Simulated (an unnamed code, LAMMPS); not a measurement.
**What do other settings change for glassy 72SiO2-20Al2O3-4ZnO-4BaO (mol %) (83 atoms)?**

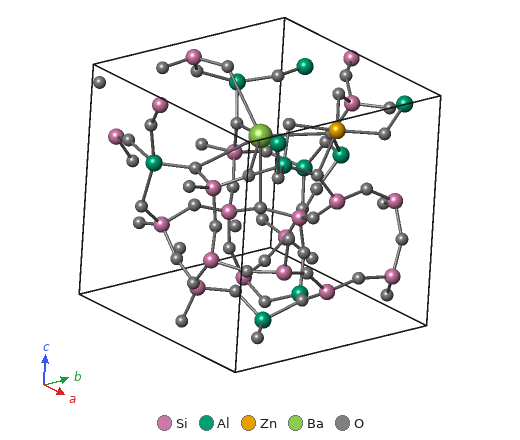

The cell (silicon pink, aluminium teal, zinc orange, barium green, oxygen grey). Bonds to atoms that aren't drawn are left out. Some periodic images of atoms are drawn too.

Density of this cell: 2.85 g/cm³. The cell holds 83 atoms: 18 Si, 10 Al, 1 Zn, 1 Ba and 53 O. Its edges and angles: a = 10.211 Å, b = 10.211 Å, c = 10.211 Å, α = 90.0°, β = 90.0°, γ = 90.0°. 83 atoms (18 Si, 10 Al, 1 Zn, 1 Ba, 53 O) placed at random at 2.62 g/cm³, melted at 4000 K for 10 ps at fixed volume with the Morse and Coulomb pair potential with partial charges (Pedone, Malavasi, Menziani, Cormack and Segre, J. Phys. Chem. B 110, 11780 (2006)). Quenched from 4000 K to 300 K at 20 K/ps and fixed volume, held 10 ps at zero pressure, then minimised at fixed cell.

Geometry: as in the input.

Reference run: Kohn-Sham DFT, PBE, PAW (set soft_2), plane waves (unnamed code), cutoff 420 eV, Γ point, fermi-dirac smearing of 0.05 eV.

| Quantity | Value |
| --- | --- |
| r.m.s. force component | 0.7814 eV/Å |
| pressure | 8.229 GPa |
| gap (highest filled to lowest empty level) | 3.869 eV |
| SCF cycles | 9 |
| time | 22 s on 4 threads of Intel Xeon Platinum 8375C at 2.90GHz (Ice Lake), shared host |

**Question.** The same geometry is run again with each of these changes. How far do the results move, and how long does each run take?
- norm-conserving potentials (1240 eV)
- functional r2SCAN (500 eV)
- cutoff 200 eV
- cutoff 300 eV
- hamiltonian.xc = "pbesol", scf.lower_state_search = "standard", scf.occupations.method = "gaussian" and scf.occupations.width = 0.005

Differences are against the plane-wave reference (Kohn-Sham DFT, PBE, PAW (set soft_2), plane waves), whose r.m.s. force component is 0.781 eV/Å. Energies are set beside the reference only for runs with its functional, potentials and electron count. The program adds a Pulay correction for the finite basis to its stress, so pressure follows the cutoff otherwise than in a code without one. Times are for 4 threads of Intel Xeon Platinum 8375C at 2.90GHz (Ice Lake), shared host. The reference's time includes grids, which some other runs skip.

```csv
run,"Δ force, r.m.s. (meV/Å)",share of r.m.s. force (%),Δ energy (meV/atom),Δ pressure (GPa),Δ gap (eV),cycles,time,host memory (GiB)
reference,-,-,-,-,-,9,22 s,1.4
norm-conserving potentials (1240 eV),13.2,1.69,-,0.0346,0.0017,13,96 s,4.5
functional r2SCAN (500 eV),117,14.9,-,-4.97,0.586,10,53 s,2.8
cutoff 200 eV,272,34.7,4387,3.36,-0.509,11,9.2 s,0.73
cutoff 300 eV,29.9,3.83,296,0.0809,-0.0371,10,15 s,1.0
"hamiltonian.xc = "pbesol", scf.lower_state_search = "standard", scf.occupations.method = "gaussian" and scf.occupations.width = 0.005",53.9,6.90,-,-3.08,-0.0878,10,24 s,1.4
```

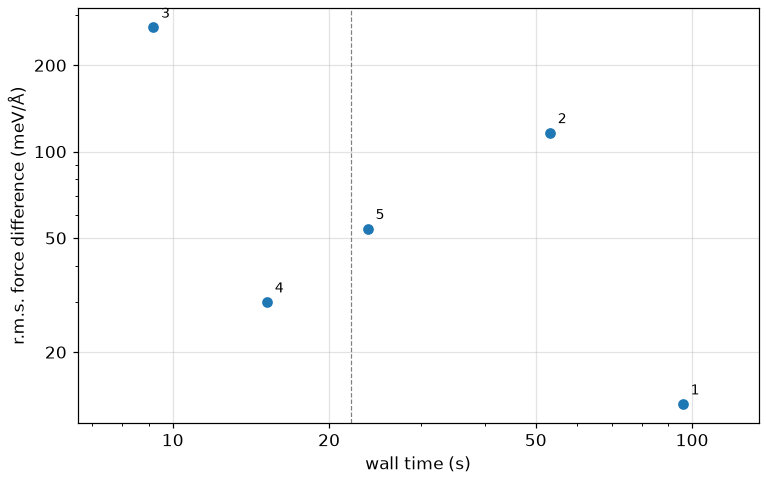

Force difference from the reference against wall time; the dashed line marks the reference's time. Points: 1 norm-conserving potentials (1240 eV); 2 functional r2SCAN (500 eV); 3 cutoff 200 eV; 4 cutoff 300 eV; 5 hamiltonian.xc = "pbesol", scf.lower_state_search = "standard", scf.occupations.method = "gaussian" and scf.occupations.width = 0.005.

Among the changes of functional, dispersion, potentials or spin set against this reference that can be judged, functional r2SCAN (500 eV) moves the forces most, by 117 meV/Å r.m.s. (15 %). Left aside here: hamiltonian.xc = "pbesol", scf.lower_state_search = "standard", scf.occupations.method = "gaussian" and scf.occupations.width = 0.005 (54 meV/Å). Among numerical settings the force difference runs from 30 meV/Å (cutoff 300 eV) to 272 meV/Å (cutoff 200 eV). 

[Logs are printed without paths, hosts, clocks, repeated set-up lines and the standing remarks that a program may print on its own settings, such as how far it seeks lower states.]

[Hosts, paths, dates, database ids (printed as entryN), source tags and the programs' standing remarks are cut or masked in the printed files.]
